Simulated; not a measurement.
# The first electron to leave Pr¹²⁺

Pr¹²⁺ stands in [Kr] 4d10 5s1. From which sub-shell is an electron easiest to take? Each removal is a run of its own. The parent's configuration is the lowest that an earlier search found at this level.

The numbers are computed with a radial shooting solver on a logarithmic mesh, Libxc functionals (scalar-relativistic Kohn-Sham, LDA (Slater exchange, Perdew-Wang correlation), spin-polarised, spherical densities, finite nucleus; open shells are filled with parallel spins first), except any that are marked as measured or tabulated.

5 further runs of the same task are left out: 5 set aside as unsound or not needed.

## (1) What is computed

| Quantity | Value |
| --- | --- |
| element | praseodymium (Z = 59) |
| charge | +12 |
| electrons | 47 |
| configuration | [Kr] 4d10 5s1 |
| nuclear rms radius | 4.8919 fm |

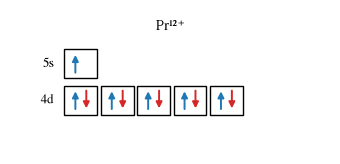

Occupation of the outer shells (arrows by Hund's rule).

In the logs a row gives level, spin channel, occupation and eigenvalue; Etot, Ekin, Encl (electron-nucleus), Eh (Hartree) and Exc are energies, all in hartree; err is the last residual, it the number of iterations.

## (2) The parent, Pr¹²⁺

From an earlier run at this level the parent has E = -9190.944440 hartree and these outer levels (eV):

```
  level  occupation  energy (eV)
  4s up           1      -495.85
4s down           1      -495.56
  4p up           3      -421.57
4p down           3      -421.23
  4d up           5      -314.74
4d down           5      -314.28
  5s up           1      -211.01
5s down           0      -208.88
```

## (3) Remove 5s: [Kr] 4d10

Input:

```text
Z 59
configuration [Kr] 4d10
relativity scalar-relativistic
functional lda,pw
spin polarised
nucleus finite rms 4.8919 fm
c 137.035999084
```

Log:

```text
1s      1   1.0000       -1543.87415983
2s      1   1.0000        -255.79612152
2p      1   3.0000        -229.93581041
3s      1   1.0000         -62.08385567
3p      1   3.0000         -53.88802279
3d      1   5.0000         -42.34628186
4s      1   1.0000         -19.03355137
4p      1   3.0000         -16.29758323
4d      1   5.0000         -12.35905177
1s      2   1.0000       -1543.87415983
2s      2   1.0000        -255.79612152
2p      2   3.0000        -229.93581041
3s      2   1.0000         -62.08385567
3p      2   3.0000         -53.88802279
3d      2   5.0000         -42.34628186
4s      2   1.0000         -19.03355137
4p      2   3.0000         -16.29758323
4d      2   5.0000         -12.35905177
Etot -9182.886979571682
Ekin 9752.372876176614
Encl -21873.6783126924
Eh 3139.2394290945867
Exc -200.8209721504842
err 4.615104508423059e-09
it 14
```

E − E(parent) = 219.25 eV.

## (4) Remove 4d: [Kr] 4d9 5s1

Changes since step 3:

```diff
@@ -1,3 +1,3 @@
 Z 59
-configuration [Kr] 4d10
+configuration [Kr] 4d9 5s1
 relativity scalar-relativistic
```

Log:

```text
1s      1   1.0000       -1544.38543633
2s      1   1.0000        -256.34681604
2p      1   3.0000        -230.48468913
3s      1   1.0000         -62.57761321
3p      1   3.0000         -54.38269857
3d      1   5.0000         -42.85314438
4s      1   1.0000         -19.42904945
4p      1   3.0000         -16.67912938
4d      1   5.0000         -12.72285282
5s      1   1.0000          -8.56703591
1s      2   1.0000       -1544.37812820
2s      2   1.0000        -256.32359070
2p      2   3.0000        -230.46506613
3s      2   1.0000         -62.55938400
3p      2   3.0000         -54.36358957
3d      2   5.0000         -42.83032263
4s      2   1.0000         -19.36872909
4p      2   3.0000         -16.61764473
4d      2   4.0000         -12.65840720
5s      2   0.0000          -8.46674573
Etot -9178.847118282496
Ekin 9748.80721512968
Encl -21846.35205874894
Eh 3118.7198337693967
Exc -200.02210843263333
err 9.356742666260072e-09
it 14
```

E − E(parent) = 329.18 eV.

## (5) Remove 4p: [Ar] 3d10 4s2 4p5 4d10 5s1

Changes since step 4:

```diff
@@ -1,3 +1,3 @@
 Z 59
-configuration [Kr] 4d9 5s1
+configuration [Ar] 3d10 4s2 4p5 4d10 5s1
 relativity scalar-relativistic
```

Log:

```text
1s      1   1.0000       -1544.54891068
2s      1   1.0000        -256.39677321
2p      1   3.0000        -230.54771588
3s      1   1.0000         -62.63471670
3p      1   3.0000         -54.44081686
3d      1   5.0000         -42.90242103
4s      1   1.0000         -19.46534477
4p      1   3.0000         -16.71319141
4d      1   5.0000         -12.75214208
5s      1   1.0000          -8.57472448
1s      2   1.0000       -1544.52327590
2s      2   1.0000        -256.38059147
2p      2   3.0000        -230.52711381
3s      2   1.0000         -62.61155707
3p      2   3.0000         -54.41602698
3d      2   5.0000         -42.87879830
4s      2   1.0000         -19.40003971
4p      2   2.0000         -16.64762961
4d      2   5.0000         -12.68621670
5s      2   0.0000          -8.48021006
Etot -9174.89100508418
Ekin 9744.410198317082
Encl -21835.849536695463
Eh 3116.434571920739
Exc -199.8862386265392
err 1.1443576839071142e-08
it 14
```

E − E(parent) = 436.84 eV.

## (6) Remove 4s: [Ar] 3d10 4s1 4p6 4d10 5s1

Input:

```text
Z 59
configuration [Ar] 3d10 4s1 4p6 4d10 5s1
relativity scalar-relativistic
functional lda,pw
spin polarised
nucleus finite rms 4.8919 fm
c 137.035999084
```

Log:

```text
1s      1   1.0000       -1544.57648075
2s      1   1.0000        -256.43309745
2p      1   3.0000        -230.57733950
3s      1   1.0000         -62.67851677
3p      1   3.0000         -54.48324561
3d      1   5.0000         -42.94524819
4s      1   1.0000         -19.49026293
4p      1   3.0000         -16.73568820
4d      1   5.0000         -12.77244725
5s      1   1.0000          -8.57937722
1s      2   1.0000       -1544.54595671
2s      2   1.0000        -256.41332617
2p      2   3.0000        -230.55787617
3s      2   1.0000         -62.65208171
3p      2   3.0000         -54.45638632
3d      2   5.0000         -42.91974942
4s      2   0.0000         -19.42202996
4p      2   3.0000         -16.66844859
4d      2   5.0000         -12.70574359
5s      2   0.0000          -8.48709811
Etot -9172.137485661957
Ekin 9740.736401555889
Encl -21828.052248699278
Eh 3115.002135871
Exc -199.82377438956718
err 5.705539909448524e-09
it 15
```

E − E(parent) = 511.76 eV.

## (7) What came out

```
     case         final configuration  Δ-SCF (eV)  −ε of the level emptied (eV)
remove 5s                   [Kr] 4d10      219.25                        211.01
remove 4d                [Kr] 4d9 5s1      329.18                        314.28
remove 4p  [Ar] 3d10 4s2 4p5 4d10 5s1      436.84                        421.23
remove 4s  [Ar] 3d10 4s1 4p6 4d10 5s1      511.76                        495.56
```

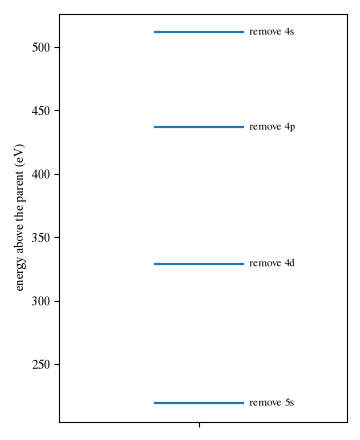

Cost of each removal (blue) and rearrangement (red).

**Reading.** Removal from 5s costs least (219.25 eV), ahead of 4d (329.18 eV). 5s is also the highest occupied level of the parent. NIST lists 217.0 eV (semi-empirical), between the same two configurations. 

Time and hardware: 5 timed runs behind this took 0.18 to 0.22 s of wall time each (median 0.19 s), on one thread (processor not recorded).
